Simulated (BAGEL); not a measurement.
# HF/3-21G (density fitting with cc-pvqz-jkfit) run of C6H5F (fluorobenzene)

What is the vertical singlet–triplet gap of C6H5F (fluorobenzene) at HF/3-21G (density fitting with cc-pvqz-jkfit)? 

The calculation is run with BAGEL 1.2.2.

2 further runs of the same task are left out: 2 set aside as unsound or not needed.

**Measured values to compare with.**

From NIST CCCBDB, for the gas: dipole moment 1.6 D.

The runs below are set against these values where they give the same quantity.

### Step 1. The system as given

C6H5F: 12 atoms, total charge 0, spin state singlet. As SMILES, `Fc1ccccc1`. The coordinates come from a PBE0-D4/def2-TZVP relaxation.

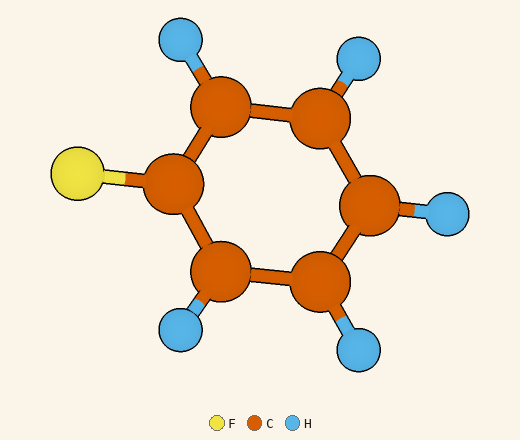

The structure, seen from a chosen angle (fluorine yellow, carbon orange, hydrogen blue).

### Step 2. A single-point energy at HF/3-21G (density fitting with cc-pvqz-jkfit)

The input, hf.json:

```json
{ "bagel" : [

{
  "title" : "molecule",
  "basis" : "3-21g",
  "df_basis" : "cc-pvqz-jkfit",
  "angstrom" : true,
  "geometry" : [
    { "atom" : "F", "xyz" : [    0.373400,   -2.651880,   -0.049000 ] },
    { "atom" : "C", "xyz" : [    0.186660,   -1.325620,   -0.024490 ] },
    { "atom" : "C", "xyz" : [   -0.745470,   -0.799820,    0.848530 ] },
    { "atom" : "C", "xyz" : [   -0.932320,    0.574350,    0.867240 ] },
    { "atom" : "C", "xyz" : [   -0.196600,    1.396240,    0.025800 ] },
    { "atom" : "C", "xyz" : [    0.733120,    0.840420,   -0.841100 ] },
    { "atom" : "C", "xyz" : [    0.932970,   -0.531670,   -0.873120 ] },
    { "atom" : "H", "xyz" : [   -1.307140,   -1.462390,    1.495210 ] },
    { "atom" : "H", "xyz" : [   -1.659890,    1.003340,    1.546360 ] },
    { "atom" : "H", "xyz" : [   -0.347620,    2.468730,    0.045610 ] },
    { "atom" : "H", "xyz" : [    1.310500,    1.477900,   -1.500520 ] },
    { "atom" : "H", "xyz" : [    1.652380,   -0.989580,   -1.540520 ] }
  ]
},
{
  "title" : "hf"
},
{
  "title" : "print",
  "file" : "orbitals.molden",
  "orbitals" : true
}

]}
```

Run with:

```console
$ BAGEL_NUM_THREADS=1 BAGEL hf.json > hf.out
```

What it wrote:

```text
* using 1 threads per process

  ===============================================================
  ===============================================================

  *** Geometry ***

  { "atom" : "F", "xyz" : [      0.705624,     -5.011327,     -0.092597 ] },
  { "atom" : "C", "xyz" : [      0.352736,     -2.505059,     -0.046279 ] },
  { "atom" : "C", "xyz" : [     -1.408734,     -1.511441,      1.603489 ] },
  { "atom" : "C", "xyz" : [     -1.761829,      1.085364,      1.638846 ] },
  { "atom" : "C", "xyz" : [     -0.371520,      2.638511,      0.048755 ] },
  { "atom" : "C", "xyz" : [      1.385396,      1.588164,     -1.589449 ] },
  { "atom" : "C", "xyz" : [      1.763058,     -1.004711,     -1.649958 ] },
  { "atom" : "H", "xyz" : [     -2.470137,     -2.763517,      2.825537 ] },
  { "atom" : "H", "xyz" : [     -3.136737,      1.896038,      2.922197 ] },
  { "atom" : "H", "xyz" : [     -0.656907,      4.665224,      0.086190 ] },
  { "atom" : "H", "xyz" : [      2.476486,      2.792826,     -2.835572 ] },
  { "atom" : "H", "xyz" : [      3.122546,     -1.870035,     -2.911161 ] },

  Number of auxiliary basis functions:      997

  Since a DF basis is specified, we compute 2- and 3-index integrals:
    o Being stored without compression. Storage requirement is 0.043 GB

  Number of basis functions:       73
  Number of electrons      :       50

    * METHOD: MOLECULE                             1.25

  *** RHF ***

  === Nuclear Repulsion ===
   270.6516184304

      * DIIS with orbital gradients will be used.

  === RHF iteration (3-21g) ===
      0       -327.61497882          0.01619623           0.19
      1       -327.72286605          0.00707529           0.19
      2       -327.74064184          0.00196799           0.19
      3       -327.74253341          0.00037140           0.19
      4       -327.74261302          0.00009452           0.19
      5       -327.74262119          0.00003734           0.19
      6       -327.74262222          0.00001446           0.18
      7       -327.74262249          0.00000478           0.18
      8       -327.74262252          0.00000226           0.18
      9       -327.74262253          0.00000134           0.18
     10       -327.74262253          0.00000055           0.18
     11       -327.74262253          0.00000019           0.18
     12       -327.74262253          0.00000006           0.18
     13       -327.74262253          0.00000002           0.18
     14       -327.74262253          0.00000001           0.18
    * SCF iteration converged.

    * Permanent dipole moment:
           (    0.106171,    -0.753929,    -0.013915) a.u.

    * METHOD: HF                                   3.12

    * METHOD: PRINT                                0.01

  ===============================================================
```

It took 4.8 s on 1 thread of Arm Neoverse V1, shared host; peak memory 0.2 GiB.

### Step 3. The triplet at the same level

The input, input.json:

```json
{ "bagel" : [

{
  "title" : "molecule",
  "basis" : "3-21g",
  "df_basis" : "cc-pvqz-jkfit",
  "angstrom" : true,
  "geometry" : [
    { "atom" : "F", "xyz" : [       0.373400,      -2.651880,      -0.049000 ] },
    { "atom" : "C", "xyz" : [       0.186660,      -1.325620,      -0.024490 ] },
    { "atom" : "C", "xyz" : [      -0.745470,      -0.799820,       0.848530 ] },
    { "atom" : "C", "xyz" : [      -0.932320,       0.574350,       0.867240 ] },
    { "atom" : "C", "xyz" : [      -0.196600,       1.396240,       0.025800 ] },
    { "atom" : "C", "xyz" : [       0.733120,       0.840420,      -0.841100 ] },
    { "atom" : "C", "xyz" : [       0.932970,      -0.531670,      -0.873120 ] },
    { "atom" : "H", "xyz" : [      -1.307140,      -1.462390,       1.495210 ] },
    { "atom" : "H", "xyz" : [      -1.659890,       1.003340,       1.546360 ] },
    { "atom" : "H", "xyz" : [      -0.347620,       2.468730,       0.045610 ] },
    { "atom" : "H", "xyz" : [       1.310500,       1.477900,      -1.500520 ] },
    { "atom" : "H", "xyz" : [       1.652380,      -0.989580,      -1.540520 ] }
  ]
},

{
  "title" : "uhf",
  "nopen" : 2
},

{
  "title" : "print",
  "file" : "orbitals.molden",
  "orbitals" : true
}

]}
```

Run with:

```console
$ BAGEL_NUM_THREADS=1 BAGEL input.json > input.out
```

What it wrote:

```text
* using 1 threads per process

  ===============================================================
  ===============================================================

  *** Geometry ***

  { "atom" : "F", "xyz" : [      0.705624,     -5.011327,     -0.092597 ] },
  { "atom" : "C", "xyz" : [      0.352736,     -2.505059,     -0.046279 ] },
  { "atom" : "C", "xyz" : [     -1.408734,     -1.511441,      1.603489 ] },
  { "atom" : "C", "xyz" : [     -1.761829,      1.085364,      1.638846 ] },
  { "atom" : "C", "xyz" : [     -0.371520,      2.638511,      0.048755 ] },
  { "atom" : "C", "xyz" : [      1.385396,      1.588164,     -1.589449 ] },
  { "atom" : "C", "xyz" : [      1.763058,     -1.004711,     -1.649958 ] },
  { "atom" : "H", "xyz" : [     -2.470137,     -2.763517,      2.825537 ] },
  { "atom" : "H", "xyz" : [     -3.136737,      1.896038,      2.922197 ] },
  { "atom" : "H", "xyz" : [     -0.656907,      4.665224,      0.086190 ] },
  { "atom" : "H", "xyz" : [      2.476486,      2.792826,     -2.835572 ] },
  { "atom" : "H", "xyz" : [      3.122546,     -1.870035,     -2.911161 ] },

  Number of auxiliary basis functions:      997

  Since a DF basis is specified, we compute 2- and 3-index integrals:
    o Being stored without compression. Storage requirement is 0.043 GB

  Number of basis functions:       73
  Number of electrons      :       50

    * METHOD: MOLECULE                             1.21

  *** Open-shell HF ***

  === Nuclear Repulsion ===
   270.6516184304

      * DIIS with orbital gradients will be used.

  === UHF iteration (3-21g) ===
      0       -327.41098607          0.03406299           0.37
      1       -327.53172484          0.01513104           0.37
      2       -327.54915677          0.00829828           0.37
      3       -327.55536189          0.00104026           0.36
      4       -327.55565756          0.00041042           0.37
      5       -327.55570688          0.00015903           0.36
      6       -327.55573661          0.00007650           0.36
      7       -327.55574249          0.00004950           0.38
      8       -327.55574598          0.00003106           0.38
      9       -327.55574743          0.00000978           0.37
     10       -327.55574762          0.00000513           0.37
     11       -327.55574766          0.00000332           0.38
     12       -327.55574769          0.00000316           0.39
     13       -327.55574769          0.00000319           0.38
     14       -327.55574767          0.00000232           0.39
     15       -327.55574766          0.00000163           0.39
     16       -327.55574766          0.00000113           0.39
     17       -327.55574766          0.00000073           0.39
     18       -327.55574766          0.00000055           0.38
     19       -327.55574766          0.00000033           0.38
     20       -327.55574766          0.00000029           0.38
     21       -327.55574766          0.00000030           0.38
     22       -327.55574766          0.00000029           0.38
     23       -327.55574766          0.00000024           0.37
     24       -327.55574766          0.00000013           0.37
     25       -327.55574766          0.00000008           0.37
     26       -327.55574766          0.00000003           0.37
     27       -327.55574766          0.00000002           0.37
     28       -327.55574766          0.00000002           0.36
     29       -327.55574766          0.00000002           0.38
     30       -327.55574766          0.00000002           0.37
     31       -327.55574766          0.00000002           0.36
     32       -327.55574766          0.00000002           0.36
     33       -327.55574766          0.00000002           0.36
     34       -327.55574766          0.00000002           0.37
     35       -327.55574766          0.00000002           0.37
     36       -327.55574766          0.00000002           0.37
     37       -327.55574766          0.00000001           0.37
     38       -327.55574766          0.00000001           0.38
     39       -327.55574766          0.00000001           0.37
     40       -327.55574766          0.00000001           0.37
     41       -327.55574766          0.00000001           0.39
     42       -327.55574766          0.00000001           0.41
    * SCF iteration converged.

    * S^2 (UHF) is 2.0179

    * Permanent dipole moment:
           (    0.102522,    -0.727871,    -0.013441) a.u.

    * METHOD: UHF                                 16.47

    * METHOD: PRINT                                0.01

  ===============================================================
```

Wall time 18 s (1 thread of Arm Neoverse V1, shared host); peak memory 0.2 GiB.

### Step 4. Results

Level: HF/3-21G (density fitting with cc-pvqz-jkfit).

| quantity | value |
| --- | --- |
| singlet: total energy | -327.74262 Eh |
| singlet: dipole moment | 1.94 D |
| singlet: HOMO energy | -9.33 eV |
| singlet: LUMO energy | 3.61 eV |
| singlet: HOMO–LUMO gap | 12.93 eV |
| triplet: total energy | -327.55575 Eh |
| triplet: dipole moment | 1.87 D |
| triplet: ⟨S²⟩ | 2.018 |
| vertical energy of the triplet above the singlet | 5.085 eV |

What this shows: At this shape the triplet lies 5.09 eV (491 kJ/mol) above the singlet. At HF/3-21G: Experiment gives 1.60 D for the dipole moment (NIST CCCBDB), so the computed value is 0.34 D (21 %) too high.
